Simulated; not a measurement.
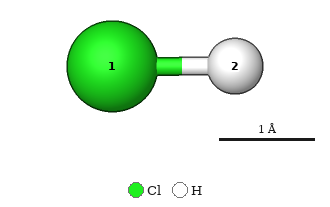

**Figure 1.** The starting structure (ball-and-stick view, seen on its broad side; atoms are numbered from 1 in the order of the input).

## Geometry relaxation of HCl

The run: geometry relaxation of HCl. Method and program: RKS PBE0-D4/def2-TZVP.

Figures and captions count atoms from 1; the log counts them from 0 in places.

### Input
```yaml
crystal:
  periodic: [false, false, false]
  atoms:
    - {symbol: Cl, position_ang: [1.859684, -2.117461, 0.910949]}
    - {symbol: H, position_ang: [1.199871, -1.082410, 0.498910]}
basis:
  gaussian: {orbitals: def2-TZVP}
hamiltonian: {xc: pbe0, dispersion: d4}
relax: {f_tol: 0.005, max_steps: 200}
```

Run on 4 threads of Arm Neoverse V2, 23 GiB of memory available, shared host.

Command:
```bash
dft run in.yaml --threads 4 --pin off --events-out ev --progress --plain --max-ram 9574MiB
```

### Log
```
Functional definition: PBE0
  name "PBE0"
  cite "Adamo & Barone, J. Chem. Phys. 110, 6158 (1999) doi:10.1063/1.478522"
  cite "Perdew, Burke & Ernzerhof, Phys. Rev. Lett. 77, 3865 (1996) doi:10.1103/PhysRevLett.77.3865"
  parent pbe
  parameter a = 0.25
  parameter kappa = 0.804
  parameter beta = 0.06672455060314922
  exchange = (1 - a)*pbe_x(kappa = kappa, mu = beta*pi^2/3) + a*exact_x
  correlation = pbe_c(beta = beta)
312 factors; their error is unknown
mean field evaluation 1: about -12535.0542 eV, gradient 9.4e0 eV
mean field evaluation 2: about -12535.1322 eV, gradient 8.8e0 eV
mean field evaluation 4: about -12535.2738 eV, gradient 2.3e-1 eV
mean field evaluation 8: about -12535.3125 eV, gradient 6.0e-4 eV
mean field -12535.31246375 eV, -460.6642363030 hartree, gradient 4.2e-5 eV, S^2 0.000000; 0 other end points of the search recorded, 0 dependent functions left out
the calculation of the forces begins
reference -12535.31247918 eV, -460.6642368699 hartree; 9, 9 occupied and 34, 34 virtual orbitals, 312 factors
relax step   1: F+E_penalty+E_count = -12535.31705410 eV  Δ(F+E_penalty+E_count) = +0.000e0 eV  max|allowed force component| = 3.944e-1 eV/Å  Δτ_max = 0.0000 Å  (20 SCF iters, accepted)
these checks for a lower state are left out or cut short: starts, cluster_reference, orbital_swaps, neighbouring_geometries, increment
312 factors; their error is unknown
mean field evaluation 16: about -12535.3158 eV, gradient 9.4e-6 eV
mean field -12535.31581014 eV, -460.6643592806 hartree, gradient 9.7e-6 eV, S^2 0.000000; 0 other end points of the search recorded, 0 dependent functions left out
the calculation of the forces begins
reference -12535.31582552 eV, -460.6643598457 hartree; 9, 9 occupied and 34, 34 virtual orbitals, 312 factors
relax step   2: F+E_penalty+E_count = -12535.32039306 eV  Δ(F+E_penalty+E_count) = -3.339e-3 eV  max|allowed force component| = 1.613e-1 eV/Å  Δτ_max = 0.0048 Å  (24 SCF iters, accepted)
these checks for a lower state are left out or cut short: starts, cluster_reference, orbital_swaps, neighbouring_geometries, increment
312 factors; their error is unknown
mean field -12535.31645810 eV, -460.6643830924 hartree, gradient 1.0e-5 eV, S^2 0.000000; 0 other end points of the search recorded, 0 dependent functions left out
the calculation of the forces begins
reference -12535.31647344 eV, -460.6643836562 hartree; 9, 9 occupied and 34, 34 virtual orbitals, 312 factors
relax step   3: F+E_penalty+E_count = -12535.32103587 eV  Δ(F+E_penalty+E_count) = -6.428e-4 eV  max|allowed force component| = 4.274e-3 eV/Å  Δτ_max = 0.0033 Å  (25 SCF iters, accepted)
312 factors; their error is unknown
mean field evaluation 32: about -12535.1427 eV, gradient 8.7e0 eV
```

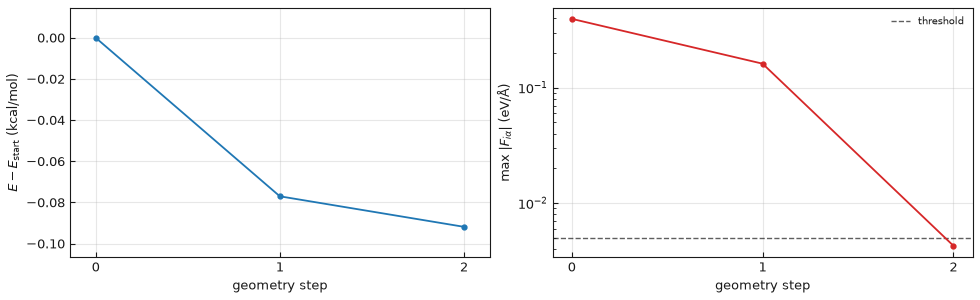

**Figure 2.** Progress of the relaxation, step by step (the first geometry is step 0 here and step 1 in the log). The largest moves after the best rigid fit, 0.008 Å, are those of Cl1 and H2. Largest moves by element: Cl 0.008 Å, H 0.008 Å. Among the contacts that change: Cl1–H2 1.295 → 1.279 Å. The energy falls by 0.09 kcal/mol in 2 geometry steps. The largest force component goes from 0.39 to 0.0043 eV/Å. (Atoms are counted from 1 in the order of the input.)

```
mean field -12535.31645810 eV, -460.6643830924 hartree, gradient 1.0e-5 eV, S^2 0.000000; 1 other end points of the search recorded, 0 dependent functions left out
the calculation of the forces begins
reference -12535.31647344 eV, -460.6643836562 hartree; 9, 9 occupied and 34, 34 virtual orbitals, 312 factors
Total energy: -12535.32105122 eV, -460.6645518864 hartree
Atom 0 at     1.855587    -2.111035     0.908391 Å, force     0.002724    -0.004273     0.001701 eV/Å
Atom 1 at     1.203968    -1.088836     0.501468 Å, force    -0.002724     0.004273    -0.001701 eV/Å
Dipole moment:    -0.133809     0.209907    -0.083561 e Å
```

### Trajectory as extended XYZ (Å, eV, eV/Å), 3 frames, from step=1 to step=3
```
2
Properties=species:S:1:pos:R:3:forces:R:3 step=1 energy=-12535.31705
Cl    1.8597   -2.1175    0.9109   -0.2514   0.3944  -0.1570
H     1.1999   -1.0824    0.4989    0.2514  -0.3944   0.1570
2
Properties=species:S:1:pos:R:3:forces:R:3 step=2 energy=-12535.32039
Cl    1.8572   -2.1136    0.9094   -0.1028   0.1613  -0.0642
H     1.2023   -1.0862    0.5004    0.1028  -0.1613   0.0642
2
Properties=species:S:1:pos:R:3:forces:R:3 step=3 energy=-12535.32104
Cl    1.8556   -2.1110    0.9084    0.0027  -0.0043   0.0017
H     1.2040   -1.0888    0.5015   -0.0027   0.0043  -0.0017
```

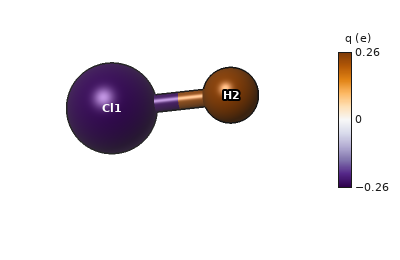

**Figure 3.** Mulliken charges, as the colour of each atom (ball-and-stick view, seen at a tilt; atoms are numbered from 1 in the order of the input). By element: Cl −0.25 and H +0.25 e.

### Results in brief

```tsv
quantity	value
outcome	converged
total energy	−12535.3211 eV
mean-field energy	−12535.3165 eV
dispersion energy	−0.0046 eV
SCF solution under orbital rotations	stable
largest force (length of the vector) at the end	0.005 eV/Å
dipole moment	1.26 D
peak memory	0.47 GiB
```

Run time: the PBE0-D4/def2-TZVP relaxation behind this (2 atoms in its input) needed 0.5 s of wall time on 4 threads of Arm Neoverse V2. The machine was shared with other jobs. The program was a development build.
